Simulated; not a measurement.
# Counting the atoms in a cell of SiSe₂

SiSe₂ (space group Ibam, No. 72); a = 5.855 Å, b = 9.498 Å and c = 5.838 Å. The picture shows the structure after relaxing cell and atoms with PBE with D3(BJ) dispersion.

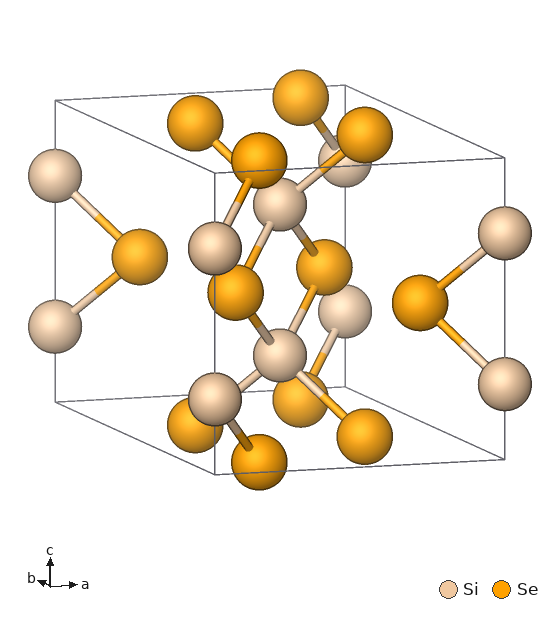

An atom on a face belongs half to this cell, one on an edge a quarter and one at a corner an eighth, since the neighbouring cells share it. That gives:

| element | place | drawn | share of each | atoms |
| --- | --- | --- | --- | --- |
| Si | on an edge | 8 | 1/4 | 2 |
| Si | inside | 2 | 1 | 2 |
| Se | on a face | 8 | 1/2 | 4 |
| Se | inside | 4 | 1 | 4 |

So the cell holds 4 Si and 8 Se, which is four formula units of SiSe₂.

Its volume is 324.64 Å³ and the atoms in it weigh 744.11 u, so the density is 744.11 × 1.6605 / 324.64 = 3.81 g/cm³.

The run (cell relaxation, PBE+D3(BJ), SiSe2, 6 atoms, k-mesh 6×6×6, cutoff 420 eV) took 12 s on 8 threads of Arm Neoverse V2, shared host.
